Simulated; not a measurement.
# Atomic motion in the optical modes of Be

Beryllium (Be, space group P6₃/mmc, No. 194), with a = 2.264 Å and c = 3.561 Å. Drawn are two of the zone-centre modes. The arrows give direction and relative size of each atom's displacement. Modes computed with r²SCAN+rvv10 from the forces in 1 × 1 × 1 supercells with displaced atoms (a plane-wave cutoff of 500 eV and 27 × 27 × 14 k-points for the unit cell), at the computed lattice constants.

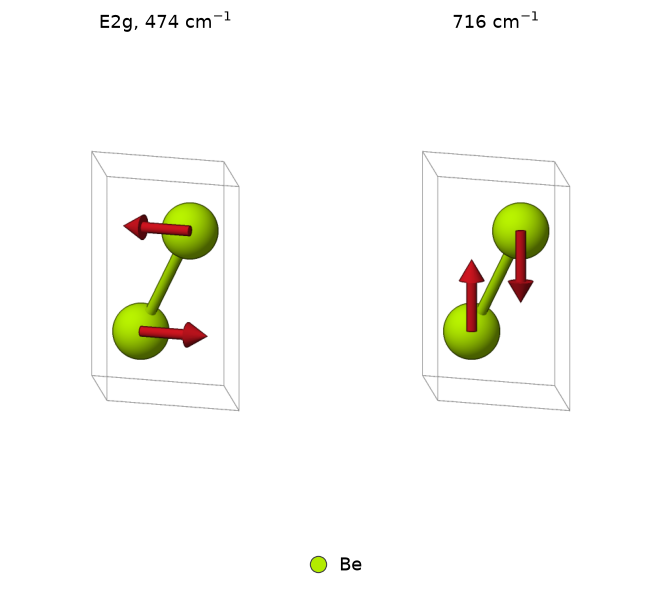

- The E2g mode at 474 cm⁻¹ is twofold, so the motion can also point elsewhere.
- The mode at 716 cm⁻¹.

Measured cost: 20 s on 4 threads of Intel Xeon Platinum 8375C at 2.90GHz (Ice Lake), shared host (finite-displacement phonons, r2SCAN+rVV10, Be, 2 atoms, k-mesh 27×27×14, cutoff 500 eV, supercell 1×1×1).
